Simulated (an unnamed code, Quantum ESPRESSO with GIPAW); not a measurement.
**Shieldings and field gradients in SiO2**

Wanted: NMR shieldings and quadrupolar couplings for each site of SiO2.

Program: Quantum ESPRESSO with GIPAW 8.0dev (patched build). Level of theory: DFT, PBEsol, plane-wave PAW (pslibrary 1.0.0 recipes), scalar-relativistic, GIPAW; a patched development version of the program. Results are calculated unless marked as measured.

**1. Starting point**

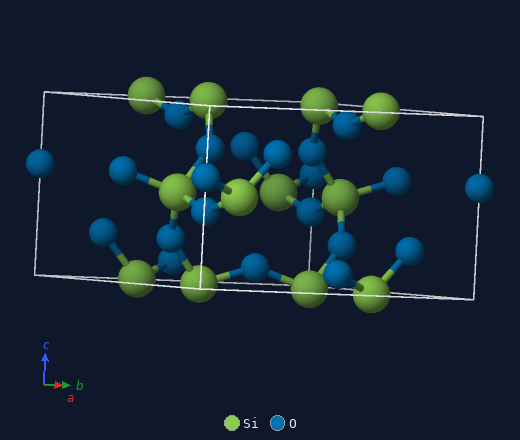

The cell as given, slightly off an axis (silicon green, oxygen blue). This picture shows the conventional cell, with its axes. Bonds to atoms that aren't drawn are left out. Some periodic images of atoms are drawn too.

The cell is a computed entry of the Materials Project; it need not be the form that is stable at ambient conditions.

This structure had its atoms relaxed beforehand (DFT, PBEsol, plane-wave PAW (pslibrary 1.0.0 recipes), Quantum ESPRESSO with GIPAW), starting from the database entry, since shieldings follow bond lengths closely.

**2. The SCF step**

GIPAW is a response on top of the ground state, so the wavefunctions come first. Their errors pass straight into the induced current, hence the tight threshold. No empty states are asked for: the response is solved without them. The mesh has a spacing of 0.38 Å⁻¹ at most. The PAW files were made with ld1.x from the pslibrary 1.0.0 recipes, with GIPAW reconstruction switched on.

Contents of scf.in:

```
&control
  calculation = 'scf'
  prefix = 'x'
  outdir = './tmp/'
  pseudo_dir = './'
/
&system
  ibrav = 0
  nat = 12
  ntyp = 2
  ecutwfc = 55
  ecutrho = 330
  nbnd = 32
/
&electrons
  conv_thr = 1.0d-10
  mixing_beta = 0.7
  electron_maxstep = 100
/
ATOMIC_SPECIES
  Si 28.085 Si.pbesol-n-kjpaw_psl.1.0.0-gipaw.UPF
  O 15.999 O.pbesol-n-kjpaw_psl.1.0.0-gipaw.UPF
CELL_PARAMETERS angstrom
  8.27706003 0.00000000 0.00000000
  0.00000000 4.40433797 2.48101540
  0.00000000 -4.40433797 2.48101540
ATOMIC_POSITIONS crystal
  Si 0.06263226 0.65965741 0.33119939
  Si 0.56263226 0.33119939 0.65965741
  Si 0.43736774 0.65965741 0.33119939
  Si 0.93736774 0.33119939 0.65965741
  O 0.95441416 0.96656033 0.53695550
  O 0.50000000 0.39144828 0.39144828
  O 0.04558584 0.53695550 0.96656033
  O 0.75000000 0.43106298 0.74329022
  O 0.45441416 0.53695550 0.96656033
  O 0.25000000 0.74329022 0.43106298
  O 0.54558584 0.96656033 0.53695550
  O 0.00000000 0.39144828 0.39144828
K_POINTS automatic
  2 4 4 0 0 0
```

On the command line:

```bash
> mpirun -np 4 pw.x -nk 4 -in scf.in > scf.out
```

Log:

```text
using ibrav=0 with symmetry is DISCOURAGED, use correct ibrav instead

     bravais-lattice index     =            0
     lattice parameter (alat)  =      15.6414  a.u.
     unit-cell volume          =    1220.7108 (a.u.)^3
     number of atoms/cell      =           12
     number of atomic types    =            2
     number of electrons       =        64.00
     number of Kohn-Sham states=           32
     kinetic-energy cutoff     =      55.0000  Ry
     charge density cutoff     =     330.0000  Ry
     scf convergence threshold =      1.0E-10
     mixing beta               =       0.7000
     number of iterations used =            8  plain     mixing
     Exchange-correlation= SLA-PW-PSX-PSC
                           (   1   4  10   8   0   0   0)
[...]
Si                4.00    28.08500     Si( 1.00)
     O                 6.00    15.99900     O ( 1.00)

      4 Sym. Ops. (no inversion) found ( 2 have fractional translation)
[...]
number of k points=    14
[...]
Dense  grid:   123549 G-vectors     FFT dimensions: (  96,  60,  60)

     Smooth grid:    67301 G-vectors     FFT dimensions: (  80,  45,  45)

     Check: negative core charge=   -0.000003

     Initial potential from superposition of free atoms

     starting charge      63.9978, renormalised to      64.0000
     Starting wfcs are   48 randomized atomic wfcs

     Self-consistent Calculation

     iteration #  1     ecut=    55.00 Ry     beta= 0.70
     Davidson diagonalization with overlap
     ethr =  1.00E-02,  avg # of iterations =  2.0

     total energy              =    -510.43600065 Ry
     estimated scf accuracy    <       3.80260304 Ry

     iteration #  2     ecut=    55.00 Ry     beta= 0.70
     Davidson diagonalization with overlap
     ethr =  5.94E-03,  avg # of iterations =  6.4

     total energy              =    -512.86075116 Ry
     estimated scf accuracy    <       1.64069795 Ry

     iteration #  3     ecut=    55.00 Ry     beta= 0.70
     Davidson diagonalization with overlap
     ethr =  2.56E-03,  avg # of iterations =  2.3

     total energy              =    -512.77179416 Ry
     estimated scf accuracy    <       0.45154703 Ry

[...]
total energy              =    -513.19003748 Ry
[...]
iteration # 26     ecut=    55.00 Ry     beta= 0.70
     Davidson diagonalization with overlap
     ethr =  8.86E-12,  avg # of iterations =  4.1

     total energy              =    -513.19003748 Ry
     estimated scf accuracy    <          4.1E-09 Ry

     iteration # 27     ecut=    55.00 Ry     beta= 0.70
     Davidson diagonalization with overlap
     ethr =  6.48E-12,  avg # of iterations =  5.6

     End of self-consistent calculation
     [one-electron energies left out]

!    total energy              =    -513.19003748 Ry
     total all-electron energy =     -3517.617014 Ry
     estimated scf accuracy    <          7.5E-11 Ry

     The total energy is the sum of the following terms:
     one-electron contribution =    -191.93644123 Ry
     hartree contribution      =     128.14842428 Ry
     xc contribution           =     -84.78149696 Ry
     ewald contribution        =    -153.04517324 Ry
     one-center paw contrib.   =    -211.57535033 Ry

     convergence has been achieved in  27 iterations
[...]
JOB DONE.
```

It took 1.7 min on 4 MPI ranks of Arm Neoverse V2, shared host; peak memory 1.1 GiB; 6.7 min of CPU time.

It converged in 27 cycles to an estimated accuracy of 7e-11 Ry, on 14 irreducible k-points.

**3. Shieldings**

The job finds the current that a weak uniform field induces (applied as a long wave, q_gipaw) and the field that this current makes at each nucleus. On atoms with p or d valence electrons much of the paramagnetic part arises close to the nucleus, where the PAW partial waves rebuild the true states. pawproj makes the reconstruction use the PAW data sets' own projectors.

Contents of nmr.in:

```
&inputgipaw
  job = 'nmr'
  prefix = 'x'
  tmp_dir = './tmp/'
  restart_mode = 'from_scratch'
  verbosity = 'low'
  q_gipaw = 0.01
  spline_ps = .true.
  conv_threshold = 1.0d-11
  use_nmr_macroscopic_shape = .false.
  pawproj(1) = .true.
  pawproj(2) = .true.
/
```

On the command line:

```bash
> mpirun -np 4 gipaw.x -in nmr.in > nmr.out
```

Log:

```text
[banner, memory and clock lines left out]
[a note of our patched build left out]

     Parallelizing q-star over 1 images

     IMPORTANT: XC functional enforced from input :
     Exchange-correlation= PBESOL
                           (   1   4  10   8   0   0   0)
     Any further DFT definition will be discarded
     Please, verify this is what you really want

     Check: negative core charge=   -0.000003
[...]
alpha_pv=     38.3742 eV

     spline_ps is .false., expect some extrapolation errors

     q-space interpolation up to    66.00 Rydberg

     GIPAW job: nmr
     NMR macroscopic correction: no
[...]
Computing the magnetic susceptibility     isolve=0    ethr=  0.1000E-10
     Starting from scratch
     k-point #    1 of    14      pool #  1    cpu time:       1.0
[...]
End of magnetic susceptibility calculation

     f-sum rule (1st term):
           -60.2913          0.0000          0.0000
             0.0000        -60.2909         -0.0000
             0.0000         -0.0000        -60.2910

     f-sum rule (2nd term):
            -1.3843          0.0000          0.0000
            -0.0000         -1.3846         -0.0000
             0.0000          0.0000         -1.3838

     f-sum rule (should be   -61.6709):
           -61.6757          0.0000          0.0000
            -0.0000        -61.6755         -0.0000
             0.0000         -0.0000        -61.6748

[... susceptibilities left out ...]
     Contributions to the NMR chemical shifts: -------------------------------

     Macroscopic shape contribution in ppm:                    0.00
             0.0000          0.0000          0.0000
             0.0000          0.0000          0.0000
             0.0000          0.0000          0.0000

     Core contribution in ppm:

     Atom  1  Si  pos: (  0.062632  0.174777  0.297005)  core sigma:         836.91
     Atom  2  Si  pos: (  0.562632 -0.174777  0.297005)  core sigma:         836.91
     Atom  3  Si  pos: (  0.437368  0.174777  0.297005)  core sigma:         836.91
     Atom  4  Si  pos: (  0.937368 -0.174777  0.297005)  core sigma:         836.91
     Atom  5  O   pos: (  0.954414  0.228599  0.450673)  core sigma:         270.50
     Atom  6  O   pos: (  0.500000 -0.000000  0.234670)  core sigma:         270.50
     Atom  7  O   pos: (  0.045586 -0.228599  0.450673)  core sigma:         270.50
     Atom  8  O   pos: (  0.750000 -0.166140  0.352008)  core sigma:         270.50
     Atom  9  O   pos: (  0.454414 -0.228599  0.450673)  core sigma:         270.50
     Atom 10  O   pos: (  0.250000  0.166140  0.352008)  core sigma:         270.50
     Atom 11  O   pos: (  0.545586  0.228599  0.450673)  core sigma:         270.50
     Atom 12  O   pos: (  0.000000 -0.000000  0.234670)  core sigma:         270.50

     Bare contribution in ppm:

     Atom  1  Si  pos: (  0.062632  0.174777  0.297005)  bare sigma:         -26.08
[...]
Atom  2  Si  pos: (  0.562632 -0.174777  0.297005)  bare sigma:         -26.08
[...]
Atom  3  Si  pos: (  0.437368  0.174777  0.297005)  bare sigma:         -26.08
[...]
Atom  4  Si  pos: (  0.937368 -0.174777  0.297005)  bare sigma:         -26.08
[...]
Atom  5  O   pos: (  0.954414  0.228599  0.450673)  bare sigma:          60.63
[...]
Atom  6  O   pos: (  0.500000 -0.000000  0.234670)  bare sigma:          60.70
[...]
Atom  7  O   pos: (  0.045586 -0.228599  0.450673)  bare sigma:          60.63
[...]
Atom  8  O   pos: (  0.750000 -0.166140  0.352008)  bare sigma:          60.84
[...]
Atom  9  O   pos: (  0.454414 -0.228599  0.450673)  bare sigma:          60.63
[...]
Atom 10  O   pos: (  0.250000  0.166140  0.352008)  bare sigma:          60.84
[...]
Atom 11  O   pos: (  0.545586  0.228599  0.450673)  bare sigma:          60.63
[...]
Atom 12  O   pos: (  0.000000 -0.000000  0.234670)  bare sigma:          60.70
[...]
Diamagnetic contribution in ppm:

     Atom  1  Si  pos: (  0.062632  0.174777  0.297005)  dia sigma:           1.87
[...]
Atom  2  Si  pos: (  0.562632 -0.174777  0.297005)  dia sigma:           1.87
[...]
Atom  3  Si  pos: (  0.437368  0.174777  0.297005)  dia sigma:           1.87
[...]
Atom  4  Si  pos: (  0.937368 -0.174777  0.297005)  dia sigma:           1.87
[...]
Atom  5  O   pos: (  0.954414  0.228599  0.450673)  dia sigma:          18.50
[...]
Atom  6  O   pos: (  0.500000 -0.000000  0.234670)  dia sigma:          18.47
[...]
Atom  7  O   pos: (  0.045586 -0.228599  0.450673)  dia sigma:          18.50
[...]
Atom  8  O   pos: (  0.750000 -0.166140  0.352008)  dia sigma:          18.52
[...]
Atom  9  O   pos: (  0.454414 -0.228599  0.450673)  dia sigma:          18.50
[...]
Atom 10  O   pos: (  0.250000  0.166140  0.352008)  dia sigma:          18.52
[...]
Paramagnetic contribution in ppm:

     Atom  1  Si  pos: (  0.062632  0.174777  0.297005)  para sigma:        -381.07
[...]
Atom  2  Si  pos: (  0.562632 -0.174777  0.297005)  para sigma:        -381.07
[...]
Atom  3  Si  pos: (  0.437368  0.174777  0.297005)  para sigma:        -381.07
[...]
Atom  4  Si  pos: (  0.937368 -0.174777  0.297005)  para sigma:        -381.07
[...]
Atom  5  O   pos: (  0.954414  0.228599  0.450673)  para sigma:          65.27
[...]
Atom  6  O   pos: (  0.500000 -0.000000  0.234670)  para sigma:          65.44
[...]
Atom  7  O   pos: (  0.045586 -0.228599  0.450673)  para sigma:          65.27
[...]
Atom  8  O   pos: (  0.750000 -0.166140  0.352008)  para sigma:          65.80
[...]
Atom  9  O   pos: (  0.454414 -0.228599  0.450673)  para sigma:          65.27
[...]
Atom 10  O   pos: (  0.250000  0.166140  0.352008)  para sigma:          65.80
[...]
Atom 11  O   pos: (  0.545586  0.228599  0.450673)  para sigma:          65.27
[...]
Atom 12  O   pos: (  0.000000 -0.000000  0.234670)  para sigma:          65.44
[...]
Paramagnetic US occ-occ contribution in ppm:

     Atom  1  Si  pos: (  0.062632  0.174777  0.297005)  para_oo sigma:          -3.56
[...]
Atom  2  Si  pos: (  0.562632 -0.174777  0.297005)  para_oo sigma:          -3.56
[...]
Atom  3  Si  pos: (  0.437368  0.174777  0.297005)  para_oo sigma:          -3.56
[...]
Atom  4  Si  pos: (  0.937368 -0.174777  0.297005)  para_oo sigma:          -3.56
[...]
Atom  5  O   pos: (  0.954414  0.228599  0.450673)  para_oo sigma:          -2.18
[...]
Atom  6  O   pos: (  0.500000 -0.000000  0.234670)  para_oo sigma:          -2.17
[...]
Atom  7  O   pos: (  0.045586 -0.228599  0.450673)  para_oo sigma:          -2.18
[...]
Atom  8  O   pos: (  0.750000 -0.166140  0.352008)  para_oo sigma:          -2.17
[...]
Atom  9  O   pos: (  0.454414 -0.228599  0.450673)  para_oo sigma:          -2.18
[...]
Atom 10  O   pos: (  0.250000  0.166140  0.352008)  para_oo sigma:          -2.17
[...]
Atom 11  O   pos: (  0.545586  0.228599  0.450673)  para_oo sigma:          -2.18
[...]
Atom 12  O   pos: (  0.000000 -0.000000  0.234670)  para_oo sigma:          -2.17
[...]
Paramagnetic US L_R Q_R contribution in ppm:

     Atom  1  Si  pos: (  0.062632  0.174777  0.297005)  para_lq sigma:           2.12
[...]
Atom  2  Si  pos: (  0.562632 -0.174777  0.297005)  para_lq sigma:           2.12
[...]
Atom  3  Si  pos: (  0.437368  0.174777  0.297005)  para_lq sigma:           2.12
[...]
Atom  4  Si  pos: (  0.937368 -0.174777  0.297005)  para_lq sigma:           2.12
[...]
Atom  5  O   pos: (  0.954414  0.228599  0.450673)  para_lq sigma:        -202.61
[...]
Atom  6  O   pos: (  0.500000 -0.000000  0.234670)  para_lq sigma:        -202.63
[...]
Atom  7  O   pos: (  0.045586 -0.228599  0.450673)  para_lq sigma:        -202.61
[...]
Atom  8  O   pos: (  0.750000 -0.166140  0.352008)  para_lq sigma:        -202.62
[...]
Atom  9  O   pos: (  0.454414 -0.228599  0.450673)  para_lq sigma:        -202.61
[...]
Atom 10  O   pos: (  0.250000  0.166140  0.352008)  para_lq sigma:        -202.62
[...]
Atom 11  O   pos: (  0.545586  0.228599  0.450673)  para_lq sigma:        -202.61
[...]
Atom 12  O   pos: (  0.000000 -0.000000  0.234670)  para_lq sigma:        -202.63
[...]
Total NMR chemical shifts in ppm: ---------------------------------------
     (adopting the Simpson convention for anisotropy and asymmetry)-----------

     Atom  1  Si  pos: (  0.062632  0.174777  0.297005)  Total sigma:         430.20
           430.1130         -2.8309         13.9718
            -1.3978        431.4746         11.5305
           -13.5402        -10.4445        429.0090

     Si      1    anisotropy:      4.26    eta:    0.3761
[...]
Atom  2  Si  pos: (  0.562632 -0.174777  0.297005)  Total sigma:         430.20
[... its tensor is left out ...]
     Atom  3  Si  pos: (  0.437368  0.174777  0.297005)  Total sigma:         430.20
[... its tensor is left out ...]
     Atom  4  Si  pos: (  0.937368 -0.174777  0.297005)  Total sigma:         430.20
[... its tensor is left out ...]
     Atom  5  O   pos: (  0.954414  0.228599  0.450673)  Total sigma:         210.10
           191.0381        -13.4778        -23.5968
           -13.8139        202.7187         33.6921
           -24.3750         33.7506        236.5437

     O       5    anisotropy:     85.84    eta:    0.0355
[...]
Atom  6  O   pos: (  0.500000 -0.000000  0.234670)  Total sigma:         210.31
           189.8456        -28.0080         -0.0000
           -28.4347        258.4846          0.0000
            -0.0000          0.0000        182.6064

     O       6    anisotropy:     87.43    eta:    0.0493
[...]
Atom  7  O   pos: (  0.045586 -0.228599  0.450673)  Total sigma:         210.10
[... its tensor is left out ...]
     Atom  8  O   pos: (  0.750000 -0.166140  0.352008)  Total sigma:         210.87
           268.5501         -0.0000         -0.0000
             0.0000        181.9216         -1.7277
             0.0000         -2.0801        182.1454

     O       8    anisotropy:     86.52    eta:    0.0661
[...]
Atom  9  O   pos: (  0.454414 -0.228599  0.450673)  Total sigma:         210.10
[... its tensor is left out ...]
     Atom 10  O   pos: (  0.250000  0.166140  0.352008)  Total sigma:         210.87
[... its tensor is left out ...]
     Atom 11  O   pos: (  0.545586  0.228599  0.450673)  Total sigma:         210.10
[... its tensor is left out ...]
     Atom 12  O   pos: (  0.000000 -0.000000  0.234670)  Total sigma:         210.31
[... its tensor is left out ...]
```

Run time: 10 min. Hardware: 4 MPI ranks; peak memory 0.56 GiB; 41 min of CPU time.

The f-sum rule is met to 0.0048 of 61.7 (0.008 %). Converged shieldings require that this miss be small, but a small miss does not prove them.

From the symmetric part of each tensor, with principal values σ11 ≤ σ22 ≤ σ33: σ_iso is their mean, the span is σ33 − σ11 and the skew 3(σ_iso − σ22)/span. (gipaw.x prints an anisotropy in another convention.)

```tsv
site	atom no.	atoms in cell	σ_iso (ppm)	span (ppm)	skew
Si	1	4	430.2	4.8	0.55
O(1)	5	4	210.1	86.9	0.95
O(2)	6	2	210.3	88.9	0.94
O(3)	8	2	210.9	88.4	0.91
```

The macroscopic shape term is switched off. For a spherical sample the valence susceptibility of this run would add about 7 ppm to every site, a rough estimate, since the susceptibility converges slowly and lacks part of the PAW terms. Differences within the crystal don't depend on it, but shieldings of different compounds can't be compared to better than a few ppm without it.

In this run the largest span is that of O(2) (site symmetry 2), with principal values 179.7, 182.6 and 268.6 ppm.

(Continued in part 2 of 2.)

[Banner, clock, file and message-heading lines were taken out of the pw.x and gipaw.x logs.]

[Logs are printed without paths, hosts, clocks, repeated set-up lines and the standing remarks that a program may print on its own settings, such as how far it seeks lower states.]

[Hosts, paths, dates, database ids (printed as entryN), source tags and the programs' standing remarks are cut or masked in the printed files.]

[Where no reference line passes its bar on scatter, no shift is given, so a measured shift of this compound may stand uncompared.]
